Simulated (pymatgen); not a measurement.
# CaFe₂O₄: X-ray and neutron lines compared

CaFe₂O₄ (space group Imma, No. 74), a = 6.264 Å, b = 6.266 Å and c = 8.862 Å (computed by DFT). The two patterns below are simulations from the same structure, for Ag Kα radiation (0.5609 Å) and neutrons of 1.225 Å (without magnetic scattering). The axis Q = 4π sin θ/λ doesn’t depend on the wavelength, so lines of the same planes stand at the same place.

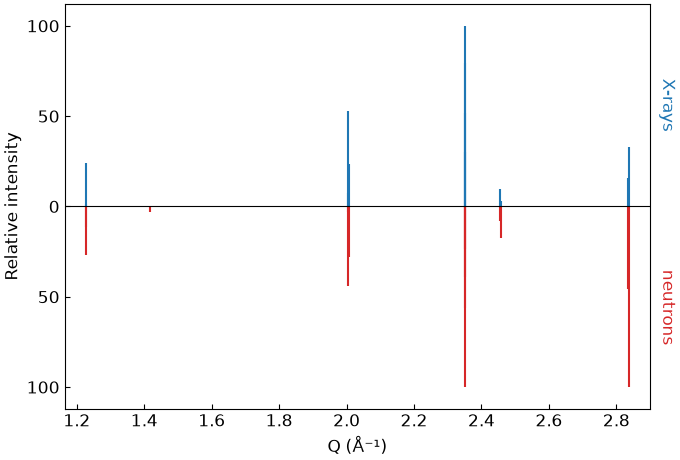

(121), at d = 2.672 Å, is the strongest line with both in the range shown. (220) goes from 33 % with X-rays to 100 % with neutrons. X-rays scatter from electrons, so Fe with 26 of them outweighs O with 8, and the atoms' scattering falls off towards high Q. Neutrons scatter from nuclei, without such a fall-off, and with scattering lengths that have nothing to do with the number of electrons: 9.4 fm for Fe, 4.7 fm for Ca and 5.8 fm for O. The X-ray pattern was computed with B factors of 1.2 to 1.3 Å², the neutron pattern with B factors of 0.8 to 1.1 Å². Both patterns are scaled to their strongest line in the range shown; lines under about 1 % are missing. The run says nothing on whether this crystal structure is the stable one.

What the underlying runs cost (pymatgen, CaFe2O4), all on 1 thread of Arm Neoverse V2, shared host:

| run | wall time |
| --- | --- |
| X-ray powder pattern | 1.2 s |
| neutron powder pattern | 1.3 s |
